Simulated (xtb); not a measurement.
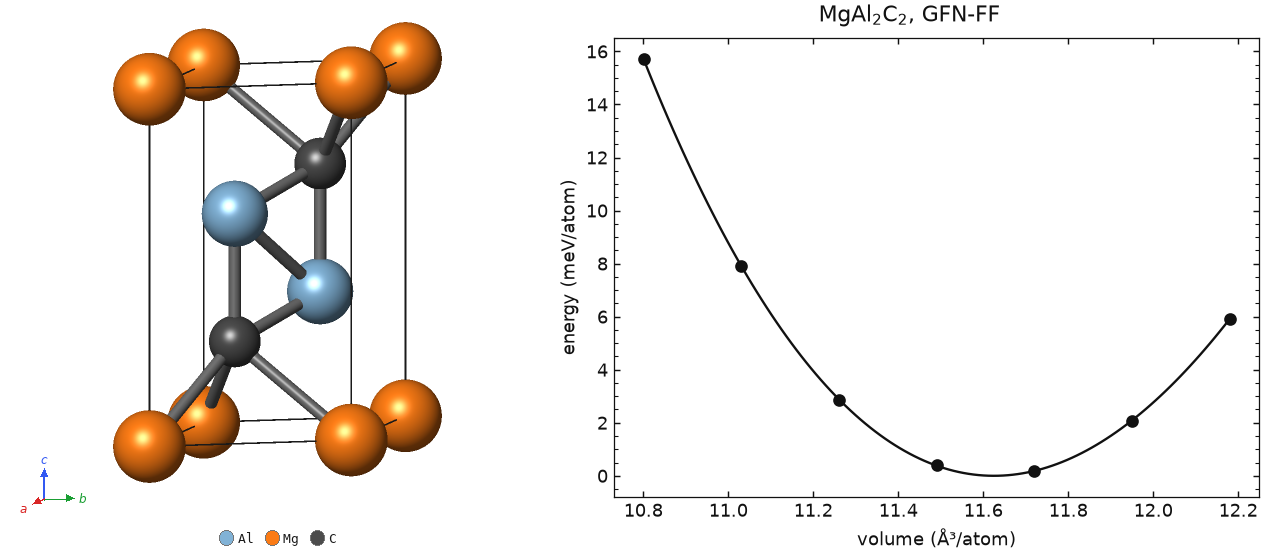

Calculation (xtb 6.7.1): interatomic potential or force field; energies at scaled volumes of the given cell, shape and fractions fixed, counted from the fit's minimum, third-order Birch-Murnaghan fit.

- method: GFN-FF
- potentials: GFN FF

Cell as given: a = 3.377 Å, b = 3.377 Å, c = 5.817 Å, α = 90.00°, β = 90.00°, γ = 120.00°; 5 atoms.

**Figure.** Energy against volume for MgAl₂C₂, space group P-3m1 (No. 164). The conventional cell is drawn beside the plot.

A third-order Birch–Murnaghan fit gives V0 = 11.62 Å³/atom, B0 = 76.9 GPa and B′ = 3.6. The energy is 15.72 meV/atom at volume 10.80 Å³/atom and 5.91 meV/atom at 12.18 Å³/atom; the lowest computed point is at volume 11.72 Å³/atom (0.18 meV/atom).

Note: periodic GFN-FF energy per atom depends on the supercell; shape and atomic fractions are frozen while scaling, which makes layered, chain and framework solids too stiff.

Input file:
```
MgAl2C2
1.0
    3.3770000000      0.0000000000      0.0000000000
   -1.6885000000      2.9245677886      0.0000000000
    0.0000000000      0.0000000000      5.8170000000
Al Mg C
2 1 2
Direct
    0.6666666667      0.3333333333      0.6227000000
    0.3333333333      0.6666666667      0.3773000000
    0.0000000000      0.0000000000      0.0000000000
    0.6666666667      0.3333333333      0.2654000000
    0.3333333333      0.6666666667      0.7346000000
```

Run as:
```bash
xtb POSCAR --gfnff --grad
# again on the cell scaled to each volume, in the same folder, so with the first run's topology
```

Cost: the xtb run behind this needed 0.36 s on one thread of Arm Neoverse N1. The host was shared with other jobs, which can slow a run.
